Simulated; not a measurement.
# Bands of TlSe along high-symmetry lines

A single layer of TlSe with a hexagonal cell, 5.5 Å from its lowest to its highest nuclei, with a = 4.238 Å in the plane. The plot shows bands computed with PBE (a plane-wave cutoff of 420 eV and 7 × 7 × 1 k-points). Zero is the top of the valence band.

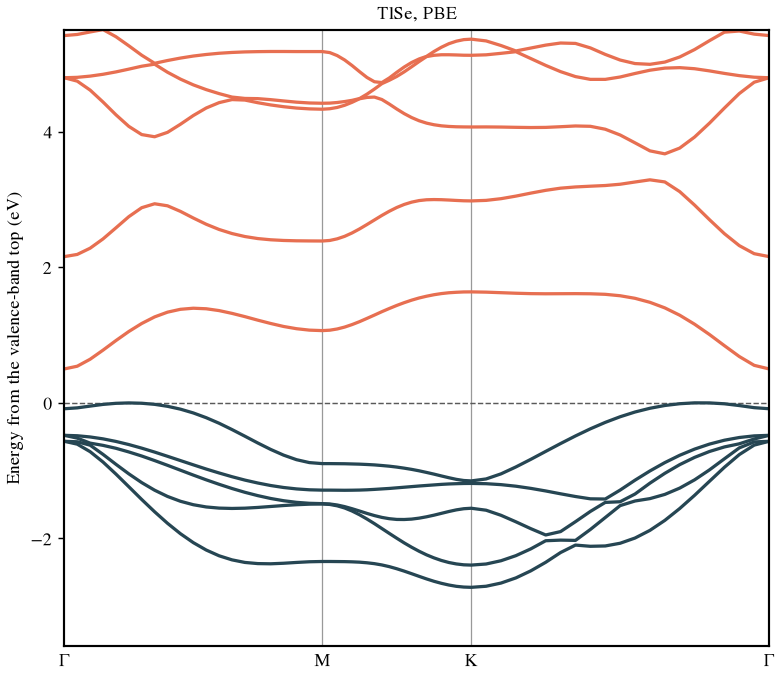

On the lines shown, the highest filled state is between Γ and K (about 25 % of the way from Γ), the lowest empty one at Γ. That makes an indirect gap of 0.50 eV. Vertical transitions start at 0.59 eV, at Γ. Another maximum, between Γ and M (about 25 % of the way from Γ), lies only 1 meV lower. The top valence bands (5 of them) reach down to −2.7 eV. Spin–orbit coupling is left out.

```
point  highest filled (eV)  lowest empty (eV)  difference (eV)
    Γ                −0.09               0.50             0.59
    M                −0.90               1.06             1.96
    K                −1.15               1.64             2.79
```

Measured cost: 5.1 s on 4 threads of AMD EPYC 9R14 (Zen 4), shared host (SCF and bands, PBE, TlSe, 4 atoms, k-mesh 7×7×1, cutoff 420 eV).
